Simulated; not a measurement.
## Run report: Ta$_{2}$Si, single-point calculation

System: Ta$_{2}$Si (I4/mcm, 6 atoms in the cell).
Method: DFT LDA, scalar-relativistic, plane waves, PAW, no spin polarisation.

The structure derives from a Materials Project entry.

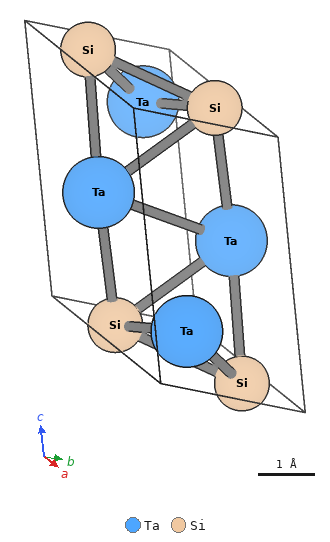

The structure as given in the input (ball-and-stick view of the cell of the calculation, seen slightly off an axis). An atom can appear more than once, as a periodic image.

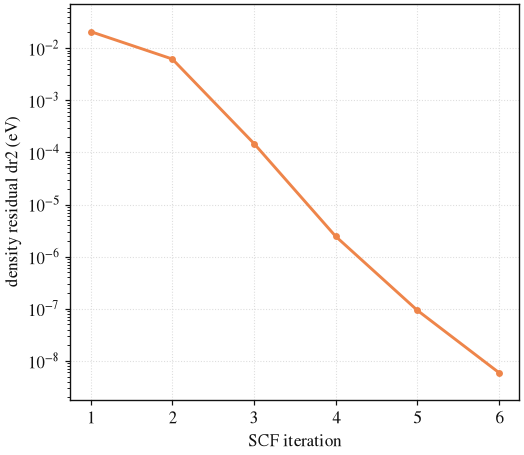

Convergence of the self-consistent field: density residual dr2 against the SCF iteration. The residual falls at every step.

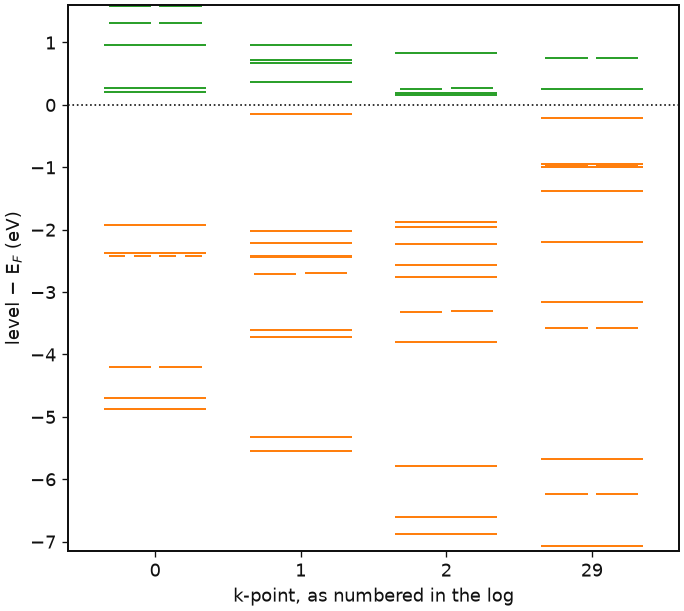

Kohn–Sham levels near the Fermi level (dotted) at the few k-points that the log prints; levels within 0.02 eV of each other stand side by side. The system is metallic on the full mesh.

The input and output of the run follow.

**Input**
```yaml
crystal:
  lattice:
    - [-3.0877629443, 3.0877629443, 2.5236412193]
    - [3.0877629443, -3.0877629443, 2.5236412193]
    - [3.0877629443, 3.0877629443, -2.5236412193]
  atoms:
    - { symbol: Ta, position: [0.66359321, 0.83640679, 0.5] }
    - { symbol: Ta, position: [0.83640679, 0.33640679, 0.17281358] }
    - { symbol: Ta, position: [0.33640679, 0.16359321, 0.5] }
    - { symbol: Ta, position: [0.16359321, 0.66359321, 0.82718642] }
    - { symbol: Si, position: [0.25, 0.25, 0.0] }
    - { symbol: Si, position: [0.75, 0.75, 0.0] }
basis:
  ecutwfc: 420
kpoints:
  mp_grid: { grid: [6, 6, 6] }
hamiltonian:
  xc: lda
scf:
  occupations: { method: gaussian, width: 0.1 }
output:
  forces: true
  stress: true
  eigenvalues: true
```

Launch command:
```bash
dft run input.yaml --threads 4 --pin off --max-ram 12288MiB --backend cpu --events-out ev --progress --plain --runs-dir out
```

**What the program printed**
```
Engine: dft, x86_64-unknown-linux-gnu
Pseudopotentials: kind: paw
Pseudopotential: Ta, paw, valence charge 13, recommended cutoff 420 eV (normal), Ta.paw
Pseudopotential: Si, paw, valence charge 4, recommended cutoff 420 eV (normal), Si.paw
Functional definition: SPW92
  exchange = slater_x
  correlation = pw_c
Crystal: 6 atoms, lattice volume = 96.244 Å³
Basis set: ecut = 420 eV, 1945 PW (Γ)
Bands: 36, of which v1, the nominal top of the filled ones, is band 30 counted from 1 (29 counted from 0)
Symmetry: 16 space group operations
Space group: I4/mcm (ITA 140), of the structure as read, at distance tolerance 4.6e-5 Å
k-points: 30 of 216
Non-local potential: Ta, projectors of the file, l = 0: 3, l = 1: 2, l = 2: 2, l = 3: 1
Non-local potential: Si, projectors of the file, l = 0: 2, l = 1: 2, l = 2: 2
PAW form: soft (Blöchl's): semilocal exchange-correlation on the pseudo side does not see the compensation charge
PAW frozen core: Ta, regenerated for the run's functional, and the local potential with it (the file was generated under x = pbe(κ = 0.804, μ = 0.2195149727645171), c = pbe(β = 0.06672455060314922))
PAW frozen core: Si, regenerated for the run's functional, and the local potential with it (the file was generated under x = pbe(κ = 0.804, μ = 0.2195149727645171), c = pbe(β = 0.06672455060314922))
PAW one-centre angular grid: Ta, 590 points (default); XC on 64 Gauss nodes
PAW one-centre angular grid: Si, 110 points (default); XC on 64 Gauss nodes
Initial density: superposition of atomic densities (neutral atoms: chi_scale 0, normalization atom), corrected by the library's trained network
Initial wavefunctions: pseudopotential atomic-orbital guess
Functional: x = slater, c = lda
SCF iter   1: F=—  HF=-39951.186743 eV  |F-HF|=—  |Δ(HF+E_count)|=         —  Δρ=5.28e-3  dr2=2.08e-2  ethr=1.77e-3  ⟨swp⟩=5.5  Hψ=4506  notcnv=0
preconditioner: auto → Kerker (q_TF=auto, 2.522 Å⁻¹)  [metal: Δε(μ)=0.050 eV  Ē_g=5.370 eV  σ=0.100 eV  W_gap=0.27  n_scr=18 (ndim 8)  ℏωp=20.0 eV  f_vac=0.000  D(μ)=2.45/eV (n_scr^D=16)]
SCF iter   2: F=—  HF=-39951.183354 eV  |F-HF|=—  |Δ(HF+E_count)|=   3.39e-3  Δρ=3.08e-3  dr2=6.19e-3  ethr=3.47e-5  ⟨swp⟩=1.9  Hψ=1422  notcnv=0
SCF iter   3: F=—  HF=-39951.182173 eV  |F-HF|=—  |Δ(HF+E_count)|=   1.18e-3  Δρ=4.27e-4  dr2=1.48e-4  ethr=1.03e-5  ⟨swp⟩=2.1  Hψ=1359  notcnv=0
SCF iter   4: F=—  HF=-39951.182134 eV  |F-HF|=—  |Δ(HF+E_count)|=   3.99e-5  Δρ=6.70e-5  dr2=2.45e-6  ethr=2.47e-7  ⟨swp⟩=2.0  Hψ=1476  notcnv=0
SCF iter   5: F=—  HF=-39951.182134 eV  |F-HF|=—  |Δ(HF+E_count)|=   8.26e-7  Δρ=7.56e-6  dr2=9.32e-8  ethr=4.09e-9  ⟨swp⟩=2.0  Hψ=1478  notcnv=0
SCF iter   6: F=-39951.182134 eV  HF=-39951.182134 eV  |F-HF|=4.71e-9  |Δ(HF+E_count)|=   2.13e-8  Δρ=1.72e-6  dr2=5.93e-9  ethr=1.55e-10  ⟨swp⟩=6.6  Hψ=4250  notcnv=0
SCF 1 converged in 6 iterations: F = -39951.182134 eV  dr2 = 5.93e-9
  greatest PAW one-centre occupation: 1.000 electrons in one spin orbital (limit 2), on the Ta atom at site 2 (counted from 0), in its partial waves of l = 0
SCF converged after 6 iterations
Free energy (F): -39951.182134 eV
Harris-Foulkes:  -39951.182134 eV  (|F-HF|=4.71e-9)
Internal energy: -39951.169233 eV  (E = F + TS)
E sigma→0 (E₀):  -39951.175684 eV
Entropy (-TS):   -0.012902 eV (-2.150 meV/atom)
Fermi energy:    17.196447 eV
--- Per-component energies (eV) ---
  E_band       = -435.763179
  E_kinetic    = 1554.267997
  E_local      = -2515.754339  (includes V_loc(G=0)·N_el)
  E_nonlocal   = 133.275301
  E_hartree    = 894.186843
  E_xc         = -982.139201
  E_vxc        = -917.266262  (∫ρ·V_xc dr)
  E_paw        = -33568.118844  (= ΣΔE_a)
  E_vpaw       = -478.662050  (= ΣTr[D̂ρ^β])
  E_aug_tail   = 0.000600  (compensation charges beyond the density's cutoff)
  E_ewald      = -5468.091862
  E_core_change = 1.204273  (= ΣΔE_core)
  E_smearing   = -0.012902  (= −TS)
  E_closure    = 0.000000  (closes the sum)
  Σ components = -39951.182134   (vs F -39951.182134, Δ=0.00e0)
--- Forces (eV/Å), atoms counted from 1 ---
  atom   1  Ta     0.03784803    -0.03784803     0.00000000
  atom   2  Ta     0.03784803     0.03784803     0.00000000
  atom   3  Ta    -0.03784803     0.03784803     0.00000000
  atom   4  Ta    -0.03784803    -0.03784803     0.00000000
  atom   5  Si    -0.00000000     0.00000000     0.00000000
  atom   6  Si    -0.00000000    -0.00000000     0.00000000
  max |Σ_I F_I| component: 4.16e-17 eV/Å
--- Stress (GPa, compression-positive) ---
       -8.244322       0.000000      -0.000000
        0.000000      -8.244322      -0.000000
        0.000000       0.000000      -6.215197
  P = ⅓ Tr σ = -7.5679 GPa (-75.679 kbar)
--- Band table (eV; the first three rows and the last of 30) ---
  k-point 0: bands = ["-50.5262", "-50.4882", "-50.4462", "-50.4462", "-17.2418", "-17.2418", "-17.2198", "-17.1745", "-17.1745", "-17.1456", "-17.1367", "-17.0378", "-16.8909", "-16.6459", "-16.6360", "-16.6360", "5.2459", "9.8024", "12.3251", "12.4980", "12.9998", "12.9998", "14.7672", "14.7672", "14.7680", "14.7680", "14.8161", "15.2664", "17.3978", "17.4608", "18.1510", "18.5094", "18.5094", "18.7829", "18.7829", "18.8547"]
  k-point 1: bands = ["-50.5225", "-50.4880", "-50.4501", "-50.4462", "-17.2725", "-17.2414", "-17.2000", "-17.1886", "-17.1751", "-17.1286", "-17.1049", "-17.0531", "-16.8564", "-16.6728", "-16.6541", "-16.6376", "5.4710", "9.9525", "11.6469", "11.8747", "13.4696", "13.5838", "14.4873", "14.5026", "14.7499", "14.7762", "14.9897", "15.1752", "17.0461", "17.5672", "17.8600", "17.9109", "18.1603", "19.1239", "19.5471", "19.7479"]
  k-point 2: bands = ["-50.5142", "-50.4862", "-50.4603", "-50.4462", "-17.2628", "-17.2407", "-17.2251", "-17.1830", "-17.1763", "-17.1270", "-17.0662", "-17.0552", "-16.7883", "-16.7467", "-16.6797", "-16.6415", "6.0165", "10.3139", "10.5873", "11.4089", "13.4024", "13.8811", "13.8891", "14.4374", "14.6348", "14.9622", "15.2374", "15.3221", "17.3596", "17.3865", "17.4472", "17.4593", "18.0262", "19.6529", "20.1421", "20.6848"]
  k-point 29: bands = ["-50.4823", "-50.4823", "-50.4724", "-50.4701", "-17.3838", "-17.3543", "-17.2095", "-17.1495", "-17.1495", "-17.0512", "-16.9997", "-16.9151", "-16.7699", "-16.7699", "-16.7240", "-16.7240", "7.2910", "10.1174", "10.9567", "10.9567", "11.5231", "13.6202", "13.6202", "14.0323", "14.9987", "15.8214", "16.1982", "16.2308", "16.2308", "16.2559", "16.9879", "17.4502", "17.9462", "17.9462", "19.8932", "20.6574"]
```

**Results in brief**

| quantity | value |
| --- | --- |
| outcome | converged |
| space group (tolerance 0.01 Å) | I4/mcm (140) |
| electrons treated | 60 |
| free energy | −39951.1821 eV |
| Fermi energy | 17.196 eV |
| gap on the k-point mesh | none (metallic) |
| pressure | −7.57 GPa |
| largest force (length of the vector) | 0.054 eV/Å |
| hardware | 4 threads of Intel Xeon (Granite Rapids), 32 GiB of memory available, shared host |
| wall time | 0.92 s (CPU time 3 s) |
| peak memory | 0.48 GiB |

Spin–orbit coupling is left out, which matters for Ta. The cell is under a tension of 7.6 GPa at this level, so it is not at its equilibrium volume.
